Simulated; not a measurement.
**Run report: LiPb, single-point calculation**

The run: single-point calculation of LiPb (2 atoms in the cell). Method and program: DFT PBE, scalar-relativistic, plane waves, PAW, no spin polarisation.

The structure derives from an entry of the Crystallography Open Database. Figures and captions count atoms from 1; the log counts them from 0 in places.

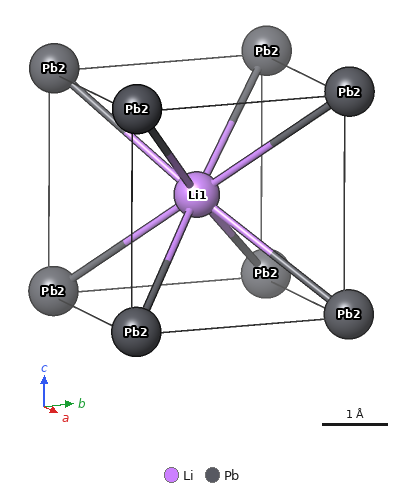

The input geometry (ball-and-stick view of the cell of the calculation, seen slightly off an axis; atoms are numbered from 1 in the order of the input). Near neighbours in the crystal (not all of them lie inside the picture): Li has 8 Pb at 2.99 to 3.19 Å; Pb has 8 Li at 2.99 to 3.19 Å.

### Results in brief

```json
{"quantity": "outcome", "value": "converged"}
{"quantity": "space group (tolerance 0.01 Å)", "value": "R3m (160)"}
{"quantity": "electrons treated", "value": "17"}
{"quantity": "free energy", "value": "−12111.6357 eV"}
{"quantity": "Fermi energy", "value": "8.286 eV"}
{"quantity": "gap on the k-point mesh", "value": "none (metallic)"}
{"quantity": "pressure", "value": "0.89 GPa"}
{"quantity": "largest force (length of the vector)", "value": "0.143 eV/Å"}
{"quantity": "hardware", "value": "1 thread of Arm Neoverse N1, 98 GiB of memory available, shared host"}
{"quantity": "wall time", "value": "25 s"}
{"quantity": "peak memory", "value": "0.33 GiB"}
```

### Notes

Spin–orbit coupling is left out, which matters for Pb.

### The input
```yaml
crystal:
  lattice:
    - [2.4935, 1.4396228962, 2.0626666667]
    - [-2.4935, 1.4396228962, 2.0626666667]
    - [0.0, -2.8792457924, 2.0626666667]
  atoms:
    - { symbol: Li, position: [0.5, 0.5, 0.5] }
    - { symbol: Pb, position: [0.0161603103, 0.0161603103, 0.0161603103] }
basis:
  ecutwfc: 420
  fft_grid_basis: typed
kpoints:
  mp_grid: { grid: [9, 9, 9] }
hamiltonian:
  xc: pbe
  pseudopotentials: { kind: paw }
scf:
  occupations: { method: gaussian, width: 0.05 }
output:
  forces: true
  stress: true
  eigenvalues: true
  bader: true
  write_density: true
  volumetric_format: npy
```

Launch command:
```bash
dft run input.yaml --threads 1 --pin off --max-ram 2560MiB --backend cpu --events-out ev --progress --plain --runs-dir out
```

### What the program printed
```
Engine: dft, aarch64-unknown-linux-gnu
Pseudopotentials: kind: paw
Pseudopotential: Li, paw, valence charge 3, recommended cutoff 420 eV (normal), Li.paw
Pseudopotential: Pb, paw, valence charge 14, recommended cutoff 420 eV (normal), Pb.paw
Functional definition: PBE
  parameter kappa = 0.804
  parameter beta = 0.06672455060314922
  exchange = pbe_x(kappa = kappa, mu = beta*pi^2/3)
  correlation = pbe_c(beta = beta)
Crystal: 2 atoms, lattice volume = 44.426 Å³
Basis set: ecut = 420 eV, 871 PW (Γ), exchange–correlation on 48×48×48 points (8 copies of the dense FFT grid, shifted against one another)
Bands: 13, of which v1, the nominal top of the filled ones, is band 9 counted from 1 (8 counted from 0)
Symmetry: 6 space group operations
Space group: R3m (ITA 160), of the structure as read, at distance tolerance 3.5e-5 Å
k-points: 85 of 729 (time reversal used)
Non-local potential: Li, projectors of the file, l = 0: 3, l = 1: 2, l = 2: 1
Non-local potential: Pb, projectors of the file, l = 0: 2, l = 1: 2, l = 2: 2, l = 3: 2
PAW form: soft (Blöchl's): semilocal exchange-correlation on the pseudo side does not see the compensation charge
PAW one-centre angular grid: Li, 110 points (default); XC on 64 Gauss nodes
PAW one-centre angular grid: Pb, 590 points (default); XC on 64 Gauss nodes
Initial density: superposition of atomic densities (neutral atoms: chi_scale 0, normalization atom), corrected by the library's trained network
Initial wavefunctions: pseudopotential atomic-orbital guess
Functional: x = pbe(κ = 0.804, μ = 0.2195149727645171), c = pbe(β = 0.06672455060314922)
SCF iter   1: F=—  HF=-12111.636385 eV  |F-HF|=—  |Δ(HF+E_count)|=         —  Δρ=6.07e-4  dr2=1.06e-4  ethr=1.77e-3  ⟨swp⟩=6.2  Hψ=6352  notcnv=0
preconditioner: auto → none  [metal: Δε(μ)=0.017 eV  Ē_g=17.762 eV  σ=0.050 eV  W_gap=0.19  n_scr=6 (ndim 8)  ℏωp=21.6 eV  f_vac=0.000  D(μ)=1.32/eV (n_scr^D=6)  sad-step TF]
SCF iter   2: F=—  HF=-12111.635764 eV  |F-HF|=—  |Δ(HF+E_count)|=   6.21e-4  Δρ=5.24e-4  dr2=2.17e-4  ethr=6.26e-7  ⟨swp⟩=2.1  Hψ=2506  notcnv=0
SCF iter   3: F=—  HF=-12111.635708 eV  |F-HF|=—  |Δ(HF+E_count)|=   5.63e-5  Δρ=2.02e-4  dr2=2.20e-5  ethr=6.26e-7  ⟨swp⟩=2.0  Hψ=1705  notcnv=0
SCF iter   4: F=—  HF=-12111.635695 eV  |F-HF|=—  |Δ(HF+E_count)|=   1.28e-5  Δρ=5.09e-5  dr2=9.99e-7  ethr=1.29e-7  ⟨swp⟩=2.7  Hψ=1669  notcnv=0
SCF iter   5: F=—  HF=-12111.635695 eV  |F-HF|=—  |Δ(HF+E_count)|=   4.25e-7  Δρ=1.54e-5  dr2=1.49e-7  ethr=5.87e-9  ⟨swp⟩=2.0  Hψ=1610  notcnv=0
SCF iter   6: F=-12111.635695 eV  HF=-12111.635695 eV  |F-HF|=8.55e-9  |Δ(HF+E_count)|=   3.46e-8  Δρ=4.78e-6  dr2=1.43e-8  ethr=5.88e-10  ⟨swp⟩=6.3  Hψ=4565  notcnv=0
SCF 1 converged in 6 iterations: F = -12111.635695 eV  dr2 = 1.43e-8
  greatest PAW one-centre occupation: 1.000 electrons in one spin orbital (limit 2), on the Li atom at site 0 (counted from 0), in its partial waves of l = 0
SCF converged after 6 iterations
Free energy (F): -12111.635695 eV
Harris-Foulkes:  -12111.635695 eV  (|F-HF|=8.55e-9)
Internal energy: -12111.634036 eV  (E = F + TS)
E sigma→0 (E₀):  -12111.634866 eV
Entropy (-TS):   -0.001659 eV (-0.830 meV/atom)
Fermi energy:    8.286002 eV
--- Per-component energies (eV) ---
  E_band       = -143.351623
  E_kinetic    = 311.963985
  E_local      = -1247.495143  (includes V_loc(G=0)·N_el)
  E_nonlocal   = 316.239334
  E_hartree    = 486.118533
  E_xc         = -231.263276
  E_vxc        = -146.171697  (∫ρ·V_xc dr)
  E_paw        = -10428.128093  (= ΣΔE_a)
  E_vpaw       = -350.121188  (= ΣTr[D̂ρ^β])
  E_aug_tail   = 0.000066  (compensation charges beyond the density's cutoff)
  E_ewald      = -1319.069443
  E_smearing   = -0.001659  (= −TS)
  E_closure    = 0.000000  (closes the sum)
  Σ components = -12111.635695   (vs F -12111.635695, Δ=0.00e0)
--- Forces (eV/Å), atoms counted from 1 ---
  atom   1  Li     0.00000000    -0.00000000     0.14290033
  atom   2  Pb     0.00000000     0.00000000    -0.14287212
  max |Σ_I F_I| component: 2.82e-5 eV/Å
--- Stress (GPa, compression-positive) ---
        0.900546       0.000000       0.000000
        0.000000       0.900546       0.000000
        0.000000       0.000000       0.858399
  P = ⅓ Tr σ = 0.8865 GPa (8.865 kbar)
--- Band table (eV; the first three rows and the last of 85) ---
  k-point 0: bands = ["-38.4683", "-8.6910", "-8.6910", "-8.4494", "-8.4494", "-8.4489", "-2.2679", "10.4530", "10.4530", "10.5409", "13.5967", "14.6297", "14.6297"]
  k-point 1: bands = ["-38.4681", "-8.6894", "-8.6657", "-8.4585", "-8.4581", "-8.4485", "-2.1460", "9.2049", "10.6216", "10.6811", "13.8246", "14.7350", "15.9262"]
  k-point 2: bands = ["-38.4678", "-8.6851", "-8.6019", "-8.4812", "-8.4806", "-8.4465", "-1.7942", "7.2176", "11.1105", "11.1665", "13.9329", "15.0502", "18.3140"]
  k-point 84: bands = ["-38.4650", "-8.6109", "-8.6095", "-8.6094", "-8.3349", "-8.3348", "2.2338", "7.4574", "7.5441", "7.6182", "10.9049", "11.0151", "11.3637"]
--- Bader charges: 2 sites ---
  site symbol  charge [e]  shift [e]
     0     Li      0.8412     0.0007
     1     Pb     -0.8412     0.0007
  estimated error of the sums over rays = 5.0e-5 e
```

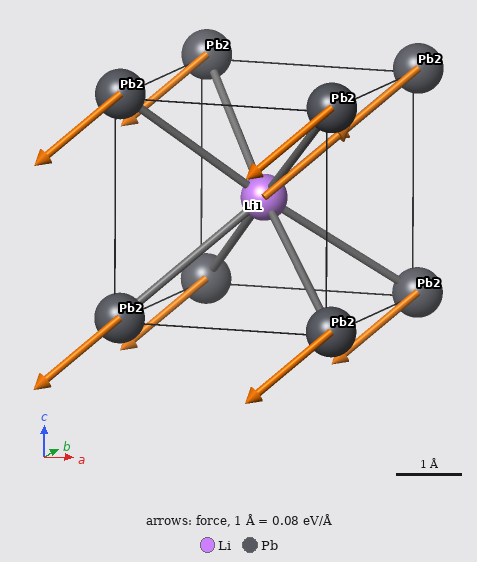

Forces on the atoms as orange arrows (ball-and-stick view of the cell of the calculation, seen slightly off an axis; atoms are numbered from 1 in the order of the input). The largest act on Li1 (0.14 eV/Å); Pb2 (0.14 eV/Å). The geometry is not a stationary point of this energy.
